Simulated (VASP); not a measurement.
# Which magnetic order does FeGe take?, part 4 of 6

Is FeGe a ferromagnet or an antiferromagnet at this level? The start is a cell from a database of measured crystal structures.

VASP 6.6.1, plane waves and PAW; the level of theory is named at each step.

Still holding for the runs below: The magnetic state follows from one typed start and may not be the lowest. The k-mesh is coarse for a metal. A U on the itinerant d states of such a compound is hard to justify; it moves the bands at the Fermi level and favours large moments.

So far, largest spin moment in the PAW sphere (μB): step 2 (relax in the ferromagnetic state) 2.61. The relaxed cell has a = 4.839 Å (conventional setting).

The database entry behind the starting cell differs from later determinations by our own check (about 0.2 % short), so it need not match the best structure at ambient conditions.

**4. Magnetic order, start order AFM 1, signs ++--**

This step: PBE, DFT+U (Fe d 3 eV), spin-polarised, from moments of both signs; plane waves and PAW (Ge, Fe) (VASP 6.6.1).

INCAR

```
SYSTEM = FeGe
PREC = Normal
ENCUT = 350
EDIFF = 1E-06
NELM = 150
ISMEAR = 0
SIGMA = 0.05
LREAL = .FALSE.
ALGO = Normal
GGA = PE
NBANDS = 38
ISPIN = 2
MAGMOM = 0 0 0 0 3 3 -3 -3
LDAU = .TRUE.
LDAUTYPE = 2
LDAUL = -1 2
LDAUU = 0 3
LDAUJ = 0 0
LDAUPRINT = 1
LASPH = .TRUE.
LMAXMIX = 4
LORBIT = 11
LWAVE = .FALSE.
LCHARG = .TRUE.
AMIX = 0.2
BMIX = 1E-04
AMIX_MAG = 0.8
BMIX_MAG = 1E-04
```

POSCAR

```
FeGe
1.0
    4.8390549350      0.0000000000      0.0000000000
    0.0000000000      4.8390549350      0.0000000000
    0.0000000000      0.0000000000      4.8390549350
Ge Fe
4 4
Direct
    0.1547948861      0.3452051139      0.6547948861
    0.3452051139      0.6547948861      0.1547948861
    0.6547948861      0.1547948861      0.3452051139
    0.8452051139      0.8452051139      0.8452051139
    0.8669156897      0.6330843103      0.3669156897
    0.6330843103      0.3669156897      0.8669156897
    0.3669156897      0.8669156897      0.6330843103
    0.1330843103      0.1330843103      0.1330843103
```

KPOINTS

```
Automatic mesh
0
Gamma
4 4 4
0 0 0
```

The projector-augmented-wave data sets are Ge and Fe (PBE family, release 64).

Launch:

```sh
$ mpirun -np 1 vasp_std
```

The log of the run:

```text
[... set-up lines as in an earlier step ...]
 entering main loop
       N       E                     dE             d eps       ncg     rms          rms(c)
DAV:   1     0.285597522649E+03    0.28560E+03   -0.14587E+04  4104   0.968E+02
DAV:   2    -0.231691904091E+02   -0.30877E+03   -0.29049E+03  4104   0.271E+02
DAV:   3    -0.449045355528E+02   -0.21735E+02   -0.20154E+02  4844   0.882E+01
DAV:   4    -0.456163663867E+02   -0.71183E+00   -0.70002E+00  5316   0.146E+01
DAV:   5    -0.456347742901E+02   -0.18408E-01   -0.18395E-01  5042   0.224E+00    0.246E+01
DAV:   6    -0.407868621800E+02    0.48479E+01   -0.20497E+01  5310   0.703E+01    0.149E+01
DAV:   7    -0.408908166755E+02   -0.10395E+00   -0.29835E+00  4980   0.209E+01    0.788E+00
DAV:   8    -0.409626393733E+02   -0.71823E-01   -0.32913E-01  6012   0.479E+00    0.585E+00
DAV:   9    -0.410257747040E+02   -0.63135E-01   -0.29095E-01  6368   0.618E+00    0.212E+00
DAV:  10    -0.410892981771E+02   -0.63523E-01   -0.12132E-01  5612   0.450E+00    0.861E-01
DAV:  11    -0.411131035823E+02   -0.23805E-01   -0.22569E-02  5590   0.166E+00    0.649E-01
DAV:  12    -0.411369295818E+02   -0.23826E-01   -0.10789E-02  6812   0.126E+00    0.540E-01
DAV:  13    -0.411602112391E+02   -0.23282E-01   -0.21530E-02  7162   0.216E+00    0.344E-01
DAV:  14    -0.411692563520E+02   -0.90451E-02   -0.10088E-02  6074   0.932E-01    0.227E-01
DAV:  15    -0.411729270935E+02   -0.36707E-02   -0.23649E-03  6434   0.481E-01    0.182E-01
DAV:  16    -0.411765975692E+02   -0.36705E-02   -0.19935E-03  7392   0.582E-01    0.145E-01
DAV:  17    -0.411787672852E+02   -0.21697E-02   -0.12753E-03  7010   0.417E-01    0.121E-01
DAV:  18    -0.411810253530E+02   -0.22581E-02   -0.21665E-03  7752   0.729E-01    0.105E-01
DAV:  19    -0.411823854217E+02   -0.13601E-02   -0.15711E-03  6642   0.422E-01    0.783E-02
DAV:  20    -0.411830917168E+02   -0.70630E-03   -0.43624E-04  7408   0.276E-01    0.605E-02
DAV:  21    -0.411835982836E+02   -0.50657E-03   -0.82203E-04  7496   0.422E-01    0.521E-02
DAV:  22    -0.411839472203E+02   -0.34894E-03   -0.38085E-04  6916   0.216E-01    0.363E-02
DAV:  23    -0.411841043329E+02   -0.15711E-03   -0.10430E-04  7480   0.137E-01    0.283E-02
DAV:  24    -0.411842235273E+02   -0.11919E-03   -0.12046E-04  7544   0.139E-01    0.246E-02
DAV:  25    -0.411843224789E+02   -0.98952E-04   -0.16997E-04  7544   0.179E-01    0.228E-02
DAV:  26    -0.411843911583E+02   -0.68679E-04   -0.78445E-05  6840   0.966E-02    0.167E-02
DAV:  27    -0.411844328020E+02   -0.41644E-04   -0.48779E-05  7672   0.977E-02    0.146E-02
DAV:  28    -0.411844651814E+02   -0.32379E-04   -0.55926E-05  7298   0.904E-02    0.126E-02
DAV:  29    -0.411844771832E+02   -0.12002E-04   -0.14012E-04  7528   0.171E-01    0.150E-02
DAV:  30    -0.411845110183E+02   -0.33835E-04   -0.28633E-05  5428   0.499E-02    0.593E-03
DAV:  31    -0.411845143625E+02   -0.33443E-05   -0.14513E-06  2534   0.179E-02    0.408E-03
DAV:  32    -0.411845162520E+02   -0.18895E-05   -0.10180E-05  4880   0.424E-02    0.426E-03
DAV:  33    -0.411845184525E+02   -0.22004E-05   -0.88233E-06  3998   0.273E-02    0.310E-03
DAV:  34    -0.411845195279E+02   -0.10754E-05   -0.24275E-06  3138   0.115E-02    0.179E-03
DAV:  35    -0.411845196652E+02   -0.13738E-06   -0.71909E-07  2230   0.121E-02
   1 F= -.41184520E+02 E0= -.41182818E+02  d E =-.340259E-02  mag=     0.0000
```

Wall time 2 min (1 MPI rank of Intel Xeon 6975P-C (Granite Rapids), shared host); peak memory 0.22 GiB.

Parts of OUTCAR (step 4):

```text
 Found     27 irreducible k-points:

   k-points           NKPTS =     27   k-points in BZ     NKDIM =     27   number of bands    NBANDS=     38

   NELECT =      48.0000    total number of electrons

atom =   5  type =  2  l = 2

 onsite density matrix

spin component  1

  0.8966 -0.0064  0.0030  0.0046  0.0047
 -0.0064  0.9012 -0.0035  0.0113 -0.0041
  0.0030 -0.0035  0.9104 -0.0023 -0.0059
  0.0046  0.0113 -0.0023  0.8966  0.0038
  0.0047 -0.0041 -0.0059  0.0038  0.8912

spin component  2

  0.2667  0.1415  0.0320 -0.1567 -0.0706
  0.1415  0.3091  0.0189 -0.0214 -0.1323
  0.0320  0.0189  0.3125 -0.0237  0.0754
 -0.1567 -0.0214 -0.0237  0.4327 -0.1388
 -0.0706 -0.1323  0.0754 -0.1388  0.5316

 occupancies and eigenvectors

  o =  0.0995  v =  0.0000  0.0000  0.0000  0.0000  0.0000 -0.8020  0.3885  0.0974 -0.4126 -0.1617      0.0000  0.0000  0.0000  0.0000  0.0000  0.0000  0.0000  0.0000  0.0000  0.0000
  o =  0.1968  v =  0.0000  0.0000  0.0000  0.0000  0.0000  0.0186  0.6991 -0.3800  0.3346  0.5046      0.0000  0.0000  0.0000  0.0000  0.0000  0.0000  0.0000  0.0000  0.0000  0.0000
  o =  0.3162  v =  0.0000  0.0000  0.0000  0.0000  0.0000 -0.0263 -0.2507 -0.8932 -0.3629 -0.0838      0.0000  0.0000  0.0000  0.0000  0.0000  0.0000  0.0000  0.0000  0.0000  0.0000
  o =  0.5679  v =  0.0000  0.0000  0.0000  0.0000  0.0000  0.5926  0.4591  0.1248 -0.6339 -0.1437      0.0000  0.0000  0.0000  0.0000  0.0000  0.0000  0.0000  0.0000  0.0000  0.0000
  o =  0.6723  v =  0.0000  0.0000  0.0000  0.0000  0.0000 -0.0675 -0.2945  0.1811 -0.4293  0.8316      0.0000  0.0000  0.0000  0.0000  0.0000  0.0000  0.0000  0.0000  0.0000  0.0000
  o =  0.8820  v = -0.3100 -0.5762 -0.0695  0.6363 -0.4028  0.0000  0.0000  0.0000  0.0000  0.0000      0.0000  0.0000  0.0000  0.0000  0.0000  0.0000  0.0000  0.0000  0.0000  0.0000
  o =  0.8868  v =  0.5713  0.0932 -0.2629 -0.1458 -0.7580  0.0000  0.0000  0.0000  0.0000  0.0000      0.0000  0.0000  0.0000  0.0000  0.0000  0.0000  0.0000  0.0000  0.0000  0.0000
  o =  0.9036  v =  0.7039  0.0003  0.1968  0.5861  0.3496  0.0000  0.0000  0.0000  0.0000  0.0000      0.0000  0.0000  0.0000  0.0000  0.0000  0.0000  0.0000  0.0000  0.0000  0.0000
  o =  0.9079  v =  0.2310 -0.6267 -0.5840 -0.2934  0.3560  0.0000  0.0000  0.0000  0.0000  0.0000      0.0000  0.0000  0.0000  0.0000  0.0000  0.0000  0.0000  0.0000  0.0000  0.0000
  o =  0.9156  v =  0.1691 -0.5163  0.7391 -0.3799 -0.1193  0.0000  0.0000  0.0000  0.0000  0.0000      0.0000  0.0000  0.0000  0.0000  0.0000  0.0000  0.0000  0.0000  0.0000  0.0000

atom =   6  type =  2  l = 2

 onsite density matrix

spin component  1

  0.8966  0.0064  0.0030 -0.0046  0.0047
  0.0064  0.9012  0.0035  0.0113  0.0041
  0.0030  0.0035  0.9104  0.0023 -0.0059
 -0.0046  0.0113  0.0023  0.8966 -0.0038
  0.0047  0.0041 -0.0059 -0.0038  0.8912

spin component  2

  0.2667 -0.1415  0.0320  0.1567 -0.0706
 -0.1415  0.3091 -0.0189 -0.0214  0.1323
  0.0320 -0.0189  0.3125  0.0237  0.0754
  0.1567 -0.0214  0.0237  0.4327  0.1388
 -0.0706  0.1323  0.0754  0.1388  0.5316

 occupancies and eigenvectors

  o =  0.0995  v =  0.0000  0.0000  0.0000  0.0000  0.0000  0.8020  0.3885 -0.0974 -0.4126  0.1617      0.0000  0.0000  0.0000  0.0000  0.0000  0.0000  0.0000  0.0000  0.0000  0.0000
  o =  0.1968  v =  0.0000  0.0000  0.0000  0.0000  0.0000  0.0186 -0.6991 -0.3800 -0.3346  0.5046      0.0000  0.0000  0.0000  0.0000  0.0000  0.0000  0.0000  0.0000  0.0000  0.0000
  o =  0.3162  v =  0.0000  0.0000  0.0000  0.0000  0.0000  0.0263 -0.2507  0.8932 -0.3629  0.0838      0.0000  0.0000  0.0000  0.0000  0.0000  0.0000  0.0000  0.0000  0.0000  0.0000
  o =  0.5679  v =  0.0000  0.0000  0.0000  0.0000  0.0000  0.5926 -0.4591  0.1248  0.6339 -0.1437      0.0000  0.0000  0.0000  0.0000  0.0000  0.0000  0.0000  0.0000  0.0000  0.0000
  o =  0.6723  v =  0.0000  0.0000  0.0000  0.0000  0.0000 -0.0675  0.2945  0.1811  0.4293  0.8316      0.0000  0.0000  0.0000  0.0000  0.0000  0.0000  0.0000  0.0000  0.0000  0.0000
  o =  0.8820  v = -0.3100  0.5762 -0.0695 -0.6363 -0.4028  0.0000  0.0000  0.0000  0.0000  0.0000      0.0000  0.0000  0.0000  0.0000  0.0000  0.0000  0.0000  0.0000  0.0000  0.0000
  o =  0.8868  v =  0.5713 -0.0932 -0.2629  0.1458 -0.7580  0.0000  0.0000  0.0000  0.0000  0.0000      0.0000  0.0000  0.0000  0.0000  0.0000  0.0000  0.0000  0.0000  0.0000  0.0000
  o =  0.9036  v =  0.7039 -0.0003  0.1968 -0.5861  0.3496  0.0000  0.0000  0.0000  0.0000  0.0000      0.0000  0.0000  0.0000  0.0000  0.0000  0.0000  0.0000  0.0000  0.0000  0.0000
  o =  0.9079  v =  0.2310  0.6267 -0.5840  0.2934  0.3560  0.0000  0.0000  0.0000  0.0000  0.0000      0.0000  0.0000  0.0000  0.0000  0.0000  0.0000  0.0000  0.0000  0.0000  0.0000
  o =  0.9156  v =  0.1691  0.5163  0.7391  0.3799 -0.1193  0.0000  0.0000  0.0000  0.0000  0.0000      0.0000  0.0000  0.0000  0.0000  0.0000  0.0000  0.0000  0.0000  0.0000  0.0000

atom =   7  type =  2  l = 2

 onsite density matrix

spin component  1

  0.2667 -0.1415 -0.0320 -0.1567  0.0706
 -0.1415  0.3091  0.0189  0.0214 -0.1323
 -0.0320  0.0189  0.3125  0.0237  0.0754
 -0.1567  0.0214  0.0237  0.4327  0.1388
  0.0706 -0.1323  0.0754  0.1388  0.5316

spin component  2

  0.8966  0.0064 -0.0030  0.0046 -0.0047
  0.0064  0.9012 -0.0035 -0.0113 -0.0041
 -0.0030 -0.0035  0.9104  0.0023 -0.0059
[...]
-0.0064  0.9012  0.0035 -0.0113  0.0041
 -0.0030  0.0035  0.9104 -0.0023 -0.0059
 -0.0046 -0.0113 -0.0023  0.8966  0.0038
 -0.0047  0.0041 -0.0059  0.0038  0.8912

 occupancies and eigenvectors

  o =  0.0995  v =  0.8020 -0.3885  0.0974 -0.4126 -0.1617  0.0000  0.0000  0.0000  0.0000  0.0000      0.0000  0.0000  0.0000  0.0000  0.0000  0.0000  0.0000  0.0000  0.0000  0.0000
  o =  0.1968  v = -0.0186 -0.6991 -0.3800  0.3346  0.5046  0.0000  0.0000  0.0000  0.0000  0.0000      0.0000  0.0000  0.0000  0.0000  0.0000  0.0000  0.0000  0.0000  0.0000  0.0000
  o =  0.3162  v =  0.0263  0.2507 -0.8932 -0.3629 -0.0838  0.0000  0.0000  0.0000  0.0000  0.0000      0.0000  0.0000  0.0000  0.0000  0.0000  0.0000  0.0000  0.0000  0.0000  0.0000
  o =  0.5679  v =  0.5926  0.4591 -0.1248  0.6339  0.1437  0.0000  0.0000  0.0000  0.0000  0.0000      0.0000  0.0000  0.0000  0.0000  0.0000  0.0000  0.0000  0.0000  0.0000  0.0000
  o =  0.6723  v = -0.0675 -0.2945 -0.1811  0.4293 -0.8316  0.0000  0.0000  0.0000  0.0000  0.0000      0.0000  0.0000  0.0000  0.0000  0.0000  0.0000  0.0000  0.0000  0.0000  0.0000
  o =  0.8820  v =  0.0000  0.0000  0.0000  0.0000  0.0000  0.3100  0.5762 -0.0695  0.6363 -0.4028      0.0000  0.0000  0.0000  0.0000  0.0000  0.0000  0.0000  0.0000  0.0000  0.0000
  o =  0.8868  v =  0.0000  0.0000  0.0000  0.0000  0.0000 -0.5713 -0.0932 -0.2629 -0.1458 -0.7580      0.0000  0.0000  0.0000  0.0000  0.0000  0.0000  0.0000  0.0000  0.0000  0.0000
  o =  0.9036  v =  0.0000  0.0000  0.0000  0.0000  0.0000 -0.7039 -0.0003  0.1968  0.5861  0.3496      0.0000  0.0000  0.0000  0.0000  0.0000  0.0000  0.0000  0.0000  0.0000  0.0000
  o =  0.9079  v =  0.0000  0.0000  0.0000  0.0000  0.0000 -0.2310  0.6267 -0.5840 -0.2934  0.3560      0.0000  0.0000  0.0000  0.0000  0.0000  0.0000  0.0000  0.0000  0.0000  0.0000
  o =  0.9156  v =  0.0000  0.0000  0.0000  0.0000  0.0000 -0.1691  0.5163  0.7391 -0.3799 -0.1193      0.0000  0.0000  0.0000  0.0000  0.0000  0.0000  0.0000  0.0000  0.0000  0.0000

 E-fermi :   6.2788

 spin component 1
 k-point     1 :       0.0000    0.0000    0.0000
  band No.  band energies     occupation
    ...
     21       5.4146      1.00000
     22       5.6018      1.00000
     23       5.9125      1.00000
     24       6.0371      1.00000
     25       6.2067      0.97932
     26       7.2794      0.00000
     27       7.5307      0.00000
     28       7.7325      0.00000
     29       7.7621      0.00000
     30       8.4374      0.00000
    ...

 k-point     2 :       0.2500    0.0000    0.0000
  band No.  band energies     occupation
    ...
     20       4.6253      1.00000
     21       5.0428      1.00000
     22       5.3324      1.00000
     23       5.9933      1.00000
     24       6.1657      0.99931
     25       6.3699      0.00500
     26       7.1668      0.00000
     27       7.4534      0.00000
     28       7.6357      0.00000
     29       8.0043      0.00000
    ...

 k-point     3 :       0.0000    0.2500    0.0000
  band No.  band energies     occupation
    ...
     20       4.7929      1.00000
     21       5.0834      1.00000
     22       5.3688      1.00000
     23       5.8282      1.00000
     24       6.0385      1.00000
     25       6.2978      0.29619
     26       7.3702      0.00000
     27       7.5156      0.00000
     28       7.6099      0.00000
     29       8.0681      0.00000
    ...

 k-point     4 :       0.0000    0.0000    0.2500
  band No.  band energies     occupation
    ...
     20       4.8032      1.00000
     21       4.9483      1.00000
     22       5.2186      1.00000
     23       5.4701      1.00000
     24       6.2596      0.70653
     25       6.8750      0.00000
     26       6.9276      0.00000
     27       7.0841      0.00000
     28       7.9720      0.00000
     29       8.0664      0.00000
    ...

  Total        1.2445049     -0.3826788      1.7381006      0.0000000      0.0000000      0.0000000
  in kB       17.5964694     -5.4108223     24.5755835      0.0000000      0.0000000      0.0000000
  external PRESSURE =      12.2537435 kB  Pullay stress =       0.0000000 kB

 POSITION                                       TOTAL-FORCE (eV/Angst)
 -----------------------------------------------------------------------------------
      0.74906      1.67047      3.16859         0.162828     -0.043305      0.128229
      1.67047      3.16859      0.74906        -0.162828      0.043305      0.128229
      3.16859      0.74906      1.67047         0.162828      0.043305     -0.128229
      4.08999      4.08999      4.08999        -0.162828     -0.043305     -0.128229
      4.19505      3.06353      1.77553        -0.208966     -0.044997     -0.166571
      3.06353      1.77553      4.19505         0.208966      0.044997     -0.166571
      1.77553      4.19505      3.06353        -0.208966      0.044997      0.166571
      0.64400      0.64400      0.64400         0.208966     -0.044997      0.166571
 -----------------------------------------------------------------------------------
    total drift:                                0.000001      0.000003      0.000000

  FREE ENERGIE OF THE ION-ELECTRON SYSTEM (eV)
  ---------------------------------------------------
  free  energy   TOTEN  =       -41.1845196652 eV

  energy  without entropy=      -41.1811170712  energy(sigma->0) =      -41.18281837

 total charge
# of ion       s       p       d       tot
------------------------------------------
    1        1.145   1.177   0.102   2.425
    2        1.145   1.177   0.102   2.425
    3        1.145   1.177   0.102   2.425
    4        1.145   1.177   0.102   2.425
    5        0.362   0.438   6.322   7.122
    6        0.362   0.438   6.322   7.122
    7        0.362   0.438   6.322   7.122
    8        0.362   0.438   6.322   7.122
--------------------------------------------------
tot          6.031   6.459  25.698  38.188

 magnetization (x)
# of ion       s       p       d       tot
------------------------------------------
    1       -0.001   0.023  -0.000   0.022
    2       -0.001   0.023  -0.000   0.022
    3        0.001  -0.023   0.000  -0.022
    4        0.001  -0.023   0.000  -0.022
    5        0.026   0.020   2.642   2.688
    6        0.026   0.020   2.642   2.688
    7       -0.026  -0.020  -2.642  -2.688
    8       -0.026  -0.020  -2.642  -2.688
--------------------------------------------------
tot          0.000   0.000  -0.000  -0.000

[... 7 parts as in an earlier step ...]

[... 5 further parts left out ...]
```

This step gave:

```yaml
electronic_cycles: 35
free_energy_toten: -41.18 eV
energy_at_zero_smearing: -41.18 eV
fermi_energy: 6.279 eV
```

Spin moment in the PAW sphere by atom:

```
atom  spin moment in the PAW sphere (μB)
 Ge1                                0.02
 Ge2                                0.02
 Ge3                               -0.02
 Ge4                               -0.02
 Fe5                                2.69
 Fe6                                2.69
 Fe7                               -2.69
 Fe8                               -2.69
```

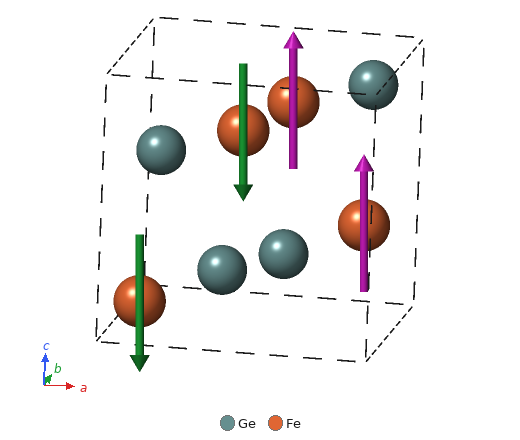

Spin moment in the PAW sphere as arrows, the longest 2.69 μB. Up and down stand for the sign. Arrows give size and sign along the axis of quantisation, drawn up and down the page. The two directions have two colours.

Force by atom:

```
atom  x (eV/Å)  y (eV/Å)  z (eV/Å)   size
 Ge1     0.163    -0.043     0.128  0.212
 Ge2    -0.163     0.043     0.128  0.212
 Ge3     0.163     0.043    -0.128  0.212
 Ge4    -0.163    -0.043    -0.128  0.212
 Fe5    -0.209    -0.045    -0.167  0.271
 Fe6     0.209     0.045    -0.167  0.271
 Fe7    -0.209     0.045     0.167  0.271
 Fe8     0.209    -0.045     0.167  0.271
```

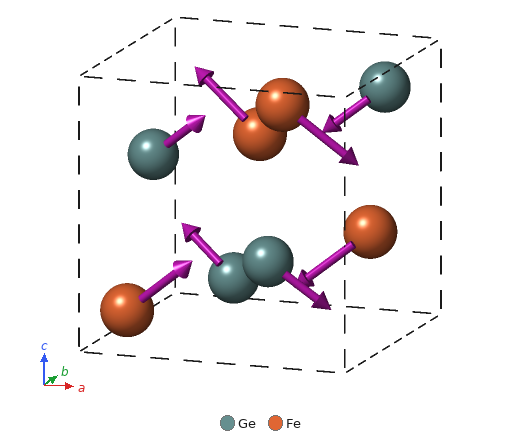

Force as arrows, the longest 0.271 eV/Å.

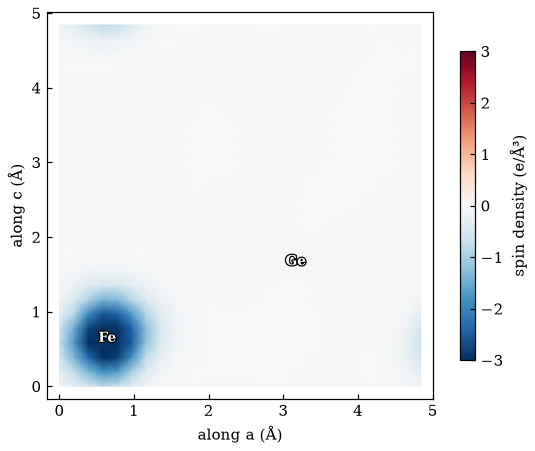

Spin density in the ac plane at fractional y = 0.133, with atoms of Ge and Fe within 0.2 Å of it.

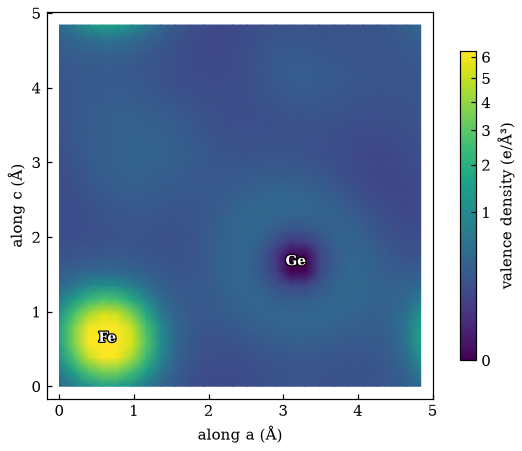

Valence density in the ac plane at fractional y = 0.133, with atoms of Ge and Fe within 0.2 Å of it. It is the smooth field of the valence electrons, not physical close to the nuclei. The colour scale is stretched toward low values.

The largest moment at the end is 2.69 μB, and the moments of the cell sum to 0.00 μB.

[end of part 4 of 6]

[Lines on the potential files, build, host, timing and source positions are cut from VASP's logs without a mark.]

[Logs are printed without paths, hosts, clocks, repeated set-up lines and the standing remarks that a program may print on its own settings, such as how far it seeks lower states.]

[Hosts, paths, dates, database ids (printed as entryN), source tags and the programs' standing remarks are cut or masked in the printed files.]

[Runs that stopped without an error message from VASP are left out.]

[In band tables of VASP the shares of atoms and orbitals are scaled to a sum of 1 inside the atoms' spheres.]
